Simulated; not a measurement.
Run report: Ti48SeO15, single-point calculation (part 1 of 2)

Ti48SeO15 (defect cell, 64 atoms in the cell), computed with DFT PBE, scalar-relativistic, plane waves, PAW, spin-polarised.

The structure derives from a Materials Project entry.

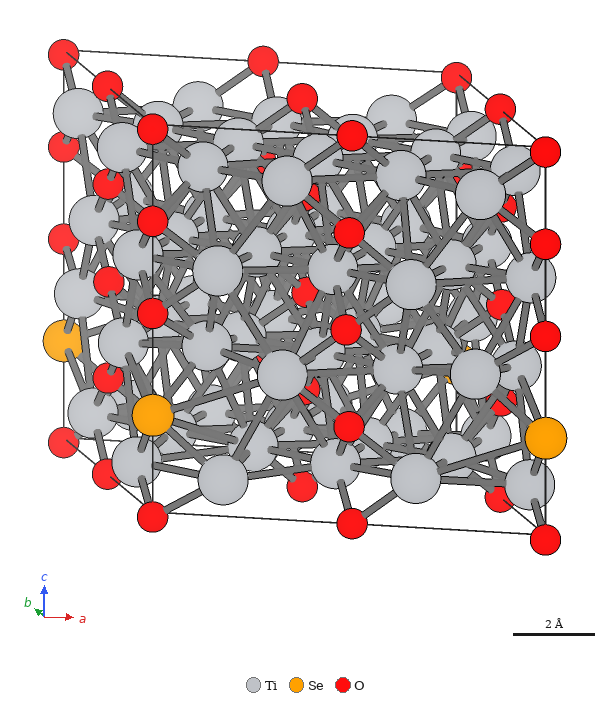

Fig. 1: The input geometry (ball-and-stick view of the cell of the calculation, seen slightly off an axis).

**Input**
```yaml
crystal:
  lattice:
    - [10.253691, 0.0, 0.0]
    - [-5.126846, 8.879957, 0.0]
    - [0.0, 0.0, 9.822376]
  atoms:
    - { symbol: Ti, position: [0.0005824262, 0.3304616621, 0.3730402633] }
    - { symbol: Ti, position: [0.0004346956, 0.3420892617, 0.874178573] }
    - { symbol: Ti, position: [-0.0001739876, 0.8204963896, 0.4056241572] }
    - { symbol: Ti, position: [-0.0001743794, 0.834240669, 0.8677595507] }
    - { symbol: Ti, position: [0.5034095882, 0.3393379075, 0.3764613699] }
    - { symbol: Ti, position: [0.4959548381, 0.3301961952, 0.8758619015] }
    - { symbol: Ti, position: [0.4974387568, 0.8363570872, 0.3761920569] }
    - { symbol: Ti, position: [0.5050731019, 0.8347328848, 0.8758104471] }
    - { symbol: Ti, position: [0.0004011033, 0.1790353658, 0.095330514] }
    - { symbol: Ti, position: [0.0001533592, 0.1658682415, 0.6315480094] }
    - { symbol: Ti, position: [0.0001161268, 0.6700020722, 0.1265970309] }
    - { symbol: Ti, position: [0.0002919938, 0.6578957548, 0.6258530155] }
    - { symbol: Ti, position: [0.5029898087, 0.1637651263, 0.1230641] }
    - { symbol: Ti, position: [0.4961750516, 0.1656255862, 0.6234485542] }
    - { symbol: Ti, position: [0.4972890128, 0.6608474353, 0.1231802161] }
    - { symbol: Ti, position: [0.5037645889, 0.6693599422, 0.6236813842] }
    - { symbol: Ti, position: [0.3301708022, -8.78293e-05, 0.3729285611] }
    - { symbol: Ti, position: [0.3423933747, -5.05328e-05, 0.8736647451] }
    - { symbol: Ti, position: [0.339373683, 0.502916071, 0.3763053513] }
    - { symbol: Ti, position: [0.3307204, 0.496208176, 0.8759357991] }
    - { symbol: Ti, position: [0.8217063614, 0.000646757, 0.4041343992] }
    - { symbol: Ti, position: [0.8348573208, 0.0009107452, 0.8679414588] }
    - { symbol: Ti, position: [0.8366085859, 0.4972772804, 0.3765150662] }
    - { symbol: Ti, position: [0.8346360719, 0.5038973579, 0.8760406461] }
    - { symbol: Ti, position: [0.3304199636, 0.3301019245, 0.1265963979] }
    - { symbol: Ti, position: [0.3424240547, 0.3420463335, 0.6256134619] }
    - { symbol: Ti, position: [0.33949452, 0.8362497422, 0.1229596323] }
    - { symbol: Ti, position: [0.3306793986, 0.8344247456, 0.6235685949] }
    - { symbol: Ti, position: [0.8365944185, 0.3392362628, 0.1233517657] }
    - { symbol: Ti, position: [0.8347493389, 0.3303692363, 0.6237461529] }
    - { symbol: Ti, position: [0.8209334767, 0.8212604175, 0.0945385577] }
    - { symbol: Ti, position: [0.8340339144, 0.8348945663, 0.6316541906] }
    - { symbol: Ti, position: [0.1794393028, 0.1791732109, 0.4049419438] }
    - { symbol: Ti, position: [0.1658299158, 0.1660070647, 0.8678941061] }
    - { symbol: Ti, position: [0.1641512391, 0.6609446285, 0.3765280592] }
    - { symbol: Ti, position: [0.1658383989, 0.6698073782, 0.8759963557] }
    - { symbol: Ti, position: [0.6610293927, 0.1637745571, 0.3762657154] }
    - { symbol: Ti, position: [0.669769732, 0.1657275206, 0.8757380995] }
    - { symbol: Ti, position: [0.6700858091, 0.6700202606, 0.3729871889] }
    - { symbol: Ti, position: [0.6581943893, 0.6579293978, 0.8739424558] }
    - { symbol: Ti, position: [0.179586681, -0.0001166739, 0.0938738861] }
    - { symbol: Ti, position: [0.1658892216, 3.37921e-05, 0.6317238555] }
    - { symbol: Ti, position: [0.1640287648, 0.503040706, 0.1232665061] }
    - { symbol: Ti, position: [0.1657725593, 0.49560799, 0.6237574076] }
    - { symbol: Ti, position: [0.6700268156, 5.26655e-05, 0.1264869465] }
    - { symbol: Ti, position: [0.6582987361, 1.72242e-05, 0.6253521154] }
    - { symbol: Ti, position: [0.6610696639, 0.4969797132, 0.1231516671] }
    - { symbol: Ti, position: [0.670314251, 0.5046673988, 0.6236445494] }
    - { symbol: Se, position: [0.0010494314, -0.0006610438, 0.2497313355] }
    - { symbol: O, position: [0.0002466605, 0.0001527991, 0.7497495609] }
    - { symbol: O, position: [0.0003309268, 0.5002425827, 0.249868311] }
    - { symbol: O, position: [0.0003492874, 0.5000017486, 0.7499381801] }
    - { symbol: O, position: [0.5001212514, 6.7648e-05, 0.2496576033] }
    - { symbol: O, position: [0.5003547282, 2.28302e-05, 0.7495670648] }
    - { symbol: O, position: [0.5003273425, 0.5000454001, 0.2497754891] }
    - { symbol: O, position: [0.5003059433, 0.5000025965, 0.7497894497] }
    - { symbol: O, position: [0.0001238077, 0.0001486787, -0.0125997323] }
    - { symbol: O, position: [0.0002109177, 0.0002085886, 0.5121180352] }
    - { symbol: O, position: [0.0002866027, 0.5077913588, 0.000587275] }
    - { symbol: O, position: [0.0002990657, 0.4923842775, 0.4992287503] }
    - { symbol: O, position: [0.5079744741, 8.50277e-05, 0.0002963745] }
    - { symbol: O, position: [0.4925134761, 2.27964e-05, 0.4989340868] }
    - { symbol: O, position: [0.4925257332, 0.4923122807, 0.0004568107] }
    - { symbol: O, position: [0.5079791668, 0.5078058977, 0.4990920364] }
magnetization:
  spin_polarized: true
basis:
  ecutwfc: 420
  fft_grid_basis: typed
kpoints:
  mp_grid: { grid: [3, 3, 1] }
hamiltonian:
  xc: pbe
  pseudopotentials: { kind: paw }
scf:
  occupations: { method: gaussian, width: 0.05 }
  n_extra_bands: 23
output:
  forces: true
  stress: false
  eigenvalues: true
  bader: false
  write_density: false
  volumetric_format: npy
  populations: true
  band_densities:
    - { e_range: [-0.25, 0.25] }
    - { e_range: [-1.2, 0.0] }
    - { e_range: [0.0, 1.2] }
  dos:
    e_range: [-30, 8]
    de: 0.02
    method: { smearing: { sigma: 0.03, scheme: gaussian } }
    projected: { site_lists: { O: [O], Se: [Se], Ti: [Ti] } }
checkpoint:
  read: start.run
  write: ck
  compress: false
  write_wavefunctions: false
  write_every: 100000
```

Run as:
```bash
dft run input.yaml --threads 8 --pin off --max-ram 16384MiB --backend cpu --events-out ev --progress --plain --runs-dir out
```

**Output**
```
Warning: checkpoint.read: spin seed differs: saved bf946731af1d…, current ec00cef56297…; the loaded state replaces the seed-built initial guess (but the starting_ns of a DFT+U solve that opens without the state's occupation matrices), so the run may converge into the producing seed's basin, or, where the symmetry group that follows from this deck's starting moments and starting_ns does not hold the saved magnetisation, lose that magnetisation at its first build. Where atoms have moved since the state was saved, this difference can also decide whether moments are moved with them. A self-consistent run of this deck without the state starts from its starting moments and, under a DFT+U term, its starting_ns
scf.n_extra_bands = 23 over 341 filled bands (N_el = 682.0): the run solves 364 bands
Engine: dft, aarch64-unknown-linux-gnu
Pseudopotentials: kind: paw
Pseudopotential: Ti, paw, valence charge 12, recommended cutoff 420 eV (normal), Ti.paw
Pseudopotential: Se, paw, valence charge 16, recommended cutoff 420 eV (normal), Se.paw
Pseudopotential: O, paw, valence charge 6, recommended cutoff 420 eV (normal), O.paw
Functional definition: PBE
  parameter kappa = 0.804
  parameter beta = 0.06672455060314922
  exchange = pbe_x(kappa = kappa, mu = beta*pi^2/3)
  correlation = pbe_c(beta = beta)
Crystal: 64 atoms, lattice volume = 894.350 Å³
Basis set: ecut = 420 eV, 17385 PW (Γ), exchange–correlation on 144×144×144 points (8 copies of the dense FFT grid, shifted against one another)
Bands: 364, of which v1, the nominal top of the filled ones, is band 341 counted from 1 (340 counted from 0)
Symmetry: 1 space group operations
Space group: P1 (ITA 1), of the structure as read, at distance tolerance 9.6e-5 Å
k-points: 5 of 9 (time reversal used)
Non-local potential: Ti, projectors of the file, l = 0: 3, l = 1: 2, l = 2: 3, l = 3: 1
Non-local potential: Se, projectors of the file, l = 0: 2, l = 1: 2, l = 2: 3, l = 3: 1
Non-local potential: O, projectors of the file, l = 0: 2, l = 1: 2, l = 2: 1
PAW form: soft (Blöchl's): semilocal exchange-correlation on the pseudo side does not see the compensation charge
PAW one-centre angular grid: Ti, 590 points (default); XC on 64 Gauss nodes
PAW one-centre angular grid: Se, 590 points (default); XC on 64 Gauss nodes
PAW one-centre angular grid: O, 110 points (default); XC on 64 Gauss nodes
Initial density: read from a saved state, or passed on in memory by an earlier SCF of this step, an earlier step, the calling program or the single point that the run made first
Stability of the state it starts from, as read at its close in the collinear treatment: not read negative (Ritz values of 1 − χ₀K, real part plus size of imaginary part, from 1.3 to 1.5, by its mixing steps under no symmetry); its run was given moments
Initial wavefunctions: pseudopotential atomic-orbital guess
Functional: x = pbe(κ = 0.804, μ = 0.2195149727645171), c = pbe(β = 0.06672455060314922)
iter 1 solved again at ethr=9.51e-8 eV; its pass at ethr=3.10e-3 eV (dr2=6.49e-4 eV) is discarded
SCF iter   1: F=—  HF=-134003.967748 eV  |F-HF|=—  |Δ(HF+E_count)|=         —  Δρ=8.90e-7 (↑7.77e-7 ↓8.90e-7)  dr2=4.46e-8  dr2_m=2.33e-10  M=-0.000 μB ∫|m|=0.000 μB  β_m=0.30  ethr=9.51e-8  ⟨swp⟩=4.8  Hψ=24492  notcnv=0
eigensolver tolerance schedule: the retry pair's looser diagonalisation over-reported the residual by 14543.12 of it (diagonalisation noise at 0.81 of the residual, at the tolerance the schedule requests for it); recorded, not acted on — ethr = c·dr2/N_el stays at c = 1.0e-1
preconditioner: auto → Kerker (q_TF=auto, 2.608 Å⁻¹)  [metal: Δε(μ)=0.009 eV  Ē_g=3.996 eV  σ=0.050 eV  W_gap=0.10  n_scr=254 (ndim 8)  ℏωp=19.9 eV  f_vac=0.000  D(μ)=60.69/eV (n_scr^D=658)]
spin=Collinear: Kerker preconditioning applied to the charge; magnetization (m = ρ↑ − ρ↓) channel mixes plain (no charge-response kernel on spin).
SCF iter   2: F=—  HF=-134003.967593 eV  |F-HF|=—  |Δ(HF+E_count)|=   1.55e-4  Δρ=5.48e-7 (↑4.57e-7 ↓5.48e-7)  dr2=2.94e-8  dr2_m=1.87e-10  M=-0.000 μB ∫|m|=0.000 μB  β_m=0.28  ethr=6.54e-12  ⟨swp⟩=6.2  Hψ=12462  notcnv=0
SCF iter   3: F=-134003.967593 eV  HF=-134003.967593 eV  |F-HF|=4.66e-9  |Δ(HF+E_count)|=   1.11e-9  Δρ=2.82e-7 (↑2.57e-7 ↓2.82e-7)  dr2=5.54e-9  dr2_m=1.62e-10  M=-0.000 μB ∫|m|=0.000 μB  ethr=4.31e-12  ⟨swp⟩=1.0  Hψ=7452  notcnv=0
SCF 1 converged in 3 iterations: F = -134003.967593 eV  dr2 = 5.54e-9
  greatest PAW one-centre occupation: 1.000 electrons in one spin orbital (limit 2), on the Se atom at site 48 (counted from 0), in its partial waves of l = 2
NSCF: frozen V_eff on 5 k-points
SCF converged after 3 iterations
Stability not told: the check came to no verdict; the value that it reports is 2.8e-1 (residual 1.1e-3): no lower mode is shown, and none is ruled out
Magnetization: -0.0000 μB (341.0000 up, 341.0000 down)
Absolute magnetization: 0.0002 μB (∫|ρ↑−ρ↓|, with the PAW one-centre terms)
Spin contamination: 0.0000 ħ² per cell (⟨S²⟩ above its minimum at these occupations)
Per-site moments (μB) at R_I (Å): [(-2.3753861818906976e-7, 0.8551525275321213), (1.960917518551596e-6, 0.836511082456804), (6.5563131444684495e-6, 0.8733414713206916), (-3.732798153663573e-6, 0.8484271363208481), (-2.6092457927676516e-6, 0.8570568750311769), (-1.8596129722122243e-6, 0.8574263736807747), (-2.805593946036315e-6, 0.8570805241087075), (-1.8374714462873531e-6, 0.8573824980124005), (7.507918345701647e-6, 0.873403893026923), (-3.4458572479928826e-6, 0.849074691262433), (-5.726502576765675e-7, 0.8555053589686259), (2.0029740318848225e-6, 0.8360227592883445), (-2.1658857164521917e-6, 0.8568722137317668), (-1.2653631571459407e-6, 0.8570469548550479), (-2.2219515009521035e-6, 0.8570808586888395), (-1.4076247311950525e-6, 0.8568814802034569), (-3.6547523539807763e-7, 0.8554658254238922), (2.08177681076765e-6, 0.8360600774183429), (-2.2188537994408902e-6, 0.8571442629081161), (-1.2886556517914972e-6, 0.8570124106027603), (7.755058665263398e-6, 0.8734237660846915), (-3.3704176911886002e-6, 0.8490788041738714), (-1.8688905765300954e-6, 0.8569261541232637), (-1.2626254244684504e-6, 0.8569033604447213), (-6.581608555557991e-7, 0.8553514997951578), (2.0713707855423357e-6, 0.8362320166654607), (-2.320113241809967e-6, 0.857002482416333), (-1.4250852187497483e-6, 0.8571481198478617), (-2.8629393405064877e-6, 0.8570462361591693), (-1.7255180815743814e-6, 0.857082271991128), (7.18523042364331e-6, 0.8728703387746292), (-3.4169721048212193e-6, 0.8487462660233971), (7.151396917001614e-6, 0.8731562656430009), (-3.5234324399718895e-6, 0.8487935552011905), (-2.390734691280942e-6, 0.8570377398490014), (-1.5223951875076102e-6, 0.857262911849324), (-2.842645791793183e-6, 0.8570546897042686), (-1.6970934233484202e-6, 0.8569807522488299), (-6.546396133161757e-7, 0.8552756842792735), (2.077947087015646e-6, 0.8361372709249986), (6.7975840869221334e-6, 0.873579082608645), (-3.769610763406571e-6, 0.8484633017615516), (-2.7158076145812617e-6, 0.8570097324038782), (-1.8707003198517917e-6, 0.8573636310822662), (-3.2099695399680064e-7, 0.8551712692152682), (1.9616462274896584e-6, 0.8364206629566272), (-2.5913064442567867e-6, 0.8569954250879623), (-1.8141035678502958e-6, 0.8575622596077198), (-6.342940215664644e-7, 0.9835034875221607), (9.419925982582325e-8, 0.8484271363208481), (1.388963203295629e-7, 0.8569261541232637), (-5.477624815451003e-8, 0.8360227592883445), (1.4256536321451385e-7, 0.8568722137317668), (-5.7351527083149434e-8, 0.8360600774183429), (1.3669303699768736e-7, 0.8569954250879623), (-5.688952542054236e-8, 0.8361372709249986), (-1.5099064031892818e-7, 0.8515641154331498), (-1.5283500874169125e-7, 0.8516355765295391), (7.653011447077305e-8, 0.8555053589686259), (5.819779753082816e-8, 0.8551525275321213), (6.18988436892494e-8, 0.8551712692152682), (7.271387679274732e-8, 0.8554658254238922), (6.521034847077241e-8, 0.8553514997951578), (6.674453929124544e-8, 0.8552756842792735)]
Free energy (F): -134003.967593 eV
Harris-Foulkes:  -134003.967593 eV  (|F-HF|=4.66e-9)
Internal energy: -134003.891728 eV  (E = F + TS)
E sigma→0 (E₀):  -134003.929660 eV
Entropy (-TS):   -0.075865 eV (-1.185 meV/atom)
Fermi energy:    14.303600 eV
--- Per-component energies (eV) ---
  E_band       = -7413.688118
  E_kinetic    = 15886.857323
  E_local      = -46706.930976  (includes V_loc(G=0)·N_el)
  E_nonlocal   = 496.139370
  E_hartree    = 19411.686957
  E_xc         = -5917.413961
  E_vxc        = -7404.078940  (∫ρ·V_xc dr)
  E_paw        = -54564.316601  (= ΣΔE_a)
  E_vpaw       = -8509.090606  (= ΣTr[D̂ρ^β])
  E_aug_tail   = 0.041330  (compensation charges beyond the density's cutoff)
  E_ewald      = -62609.955169
  E_smearing   = -0.075865  (= −TS)
  E_closure    = 0.000000  (closes the sum)
  Σ components = -134003.967593   (vs F -134003.967593, Δ=0.00e0)
--- Forces (eV/Å), atoms counted from 1 ---
  atom   1  Ti    -0.00096843    -0.00418450    -0.00313139
  atom   2  Ti     0.00130148    -0.00605546    -0.00405851
  atom   3  Ti     0.01529592    -0.02361705    -0.00178337
  atom   4  Ti     0.01591823    -0.03400659    -0.00382272
  atom   5  Ti     0.00292330     0.02107009     0.00095178
  atom   6  Ti    -0.00136890     0.00190987     0.00247983
  atom   7  Ti    -0.01739065     0.00355901     0.00554131
  atom   8  Ti    -0.00045680    -0.00111552     0.00123273
  atom   9  Ti    -0.01326348     0.02334534     0.00920919
  atom  10  Ti    -0.01925133     0.03500603     0.00583625
  atom  11  Ti     0.00388043    -0.00108990     0.00456131
  atom  12  Ti    -0.00275446     0.00451156     0.00091889
  atom  13  Ti     0.02112890    -0.00660130    -0.00243900
  atom  14  Ti     0.00363018     0.00112913    -0.00036233
  atom  15  Ti    -0.00349593    -0.01951795    -0.00321723
  atom  16  Ti    -0.00121849     0.00155333    -0.00244052
  atom  17  Ti     0.00418683     0.00143407    -0.00518611
  atom  18  Ti    -0.00454970     0.00014235    -0.00153897
  atom  19  Ti     0.01660829     0.01380123     0.00378497
  atom  20  Ti     0.00097189     0.00237324     0.00198892
  atom  21  Ti    -0.03128087    -0.00238791    -0.00480041
  atom  22  Ti    -0.04164688    -0.00211055    -0.00591925
  atom  23  Ti     0.01510714    -0.01634999     0.00198126
  atom  24  Ti    -0.00186233    -0.00110525    -0.00082787
  atom  25  Ti     0.00123779     0.00326401     0.00246886
  atom  26  Ti    -0.00098787    -0.00255955     0.00189118
  atom  27  Ti     0.01932611     0.00617992    -0.00012421
  atom  28  Ti     0.00073090     0.00260326    -0.00149475
  atom  29  Ti    -0.00618877     0.01552766    -0.00634046
  atom  30  Ti    -0.00157589    -0.00247741    -0.00287110
  atom  31  Ti    -0.01478883    -0.02886221     0.00540372
  atom  32  Ti    -0.01850096    -0.03613820     0.00655989
  atom  33  Ti     0.01594845     0.02189659    -0.00505343
  atom  34  Ti     0.01939566     0.03181624    -0.00675476
  atom  35  Ti     0.00178525    -0.01978901    -0.00028265
  atom  36  Ti     0.00058119    -0.00168864     0.00193836
  atom  37  Ti    -0.01795453    -0.00327181     0.00366754
  atom  38  Ti     0.00393551     0.00274961     0.00338265
  atom  39  Ti     0.00215839    -0.00017563    -0.00441482
  atom  40  Ti     0.00523677     0.00549762    -0.00185366
  atom  41  Ti     0.02430519     0.00002747     0.00414726
  atom  42  Ti     0.03508531     0.00081360     0.00425224
  atom  43  Ti    -0.01305267     0.01291851    -0.00355548
  atom  44  Ti    -0.00283429    -0.00139517    -0.00205532
  atom  45  Ti     0.00434152     0.00033058     0.00270774
  atom  46  Ti     0.00898499     0.00083917     0.00126646
  atom  47  Ti    -0.01550686    -0.01101791    -0.00245917
  atom  48  Ti    -0.00139238    -0.00116224    -0.00251040
  atom  49  Se    -0.00514519     0.00495121     0.00195199
  atom  50  O      0.00143872    -0.00093830     0.00116308
```

The run behind this (64 atoms in its input, 3 SCF iterations) took 37 min on 8 threads of Arm Neoverse N1, with a peak memory of 13 GiB. The host was shared with other jobs. The program was a development build.
